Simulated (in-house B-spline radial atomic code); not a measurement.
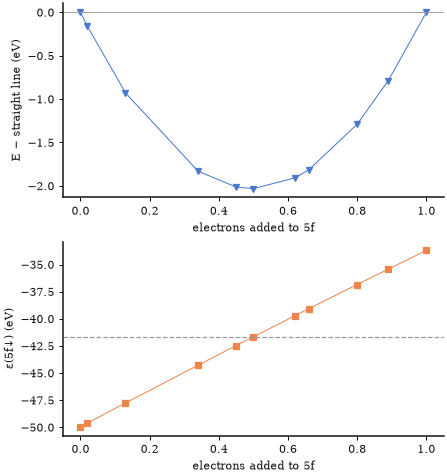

Theory: scalar-relativistic (spin-free one-electron X2C) PBEsol, spin-polarised, spherical fractional occupations, Fermi nucleus, basis-set limit (computed with an in-house B-spline radial code). The occupation of the 5f shell is varied from Fm⁴⁺ ([Rn] 5f10 (high spin)) to Fm³⁺ ([Rn] 5f11 (high spin)), with spherical fractional occupations. The plot shows the total energy less the straight line between the end points, and the eigenvalue of 5f↓ (the dashed line is minus the energy to take the whole electron out).

### Describe the curve.

The curve is convex (below the straight line), with the largest deviation among the points computed, −2.03 eV, at 0.5. The end points differ by 41.7 eV, the energy to take the electron out. The eigenvalue, which is the slope of the energy (Janak's theorem), moves from −50.0 eV at 0 to −33.7 eV at 1; for a straight line it would stay constant, and a parabola would sag by an eighth of this change, scaled to a whole electron, 2.03 eV. Convexity is the mark of the delocalisation error, which puts fractional charges too low; for p, d and f shells the spherical spreading of the fraction adds to it.

Cost: 11 timed runs behind this took 0.19 to 0.31 s of wall time each (median 0.2 s), on one thread (processor not recorded).
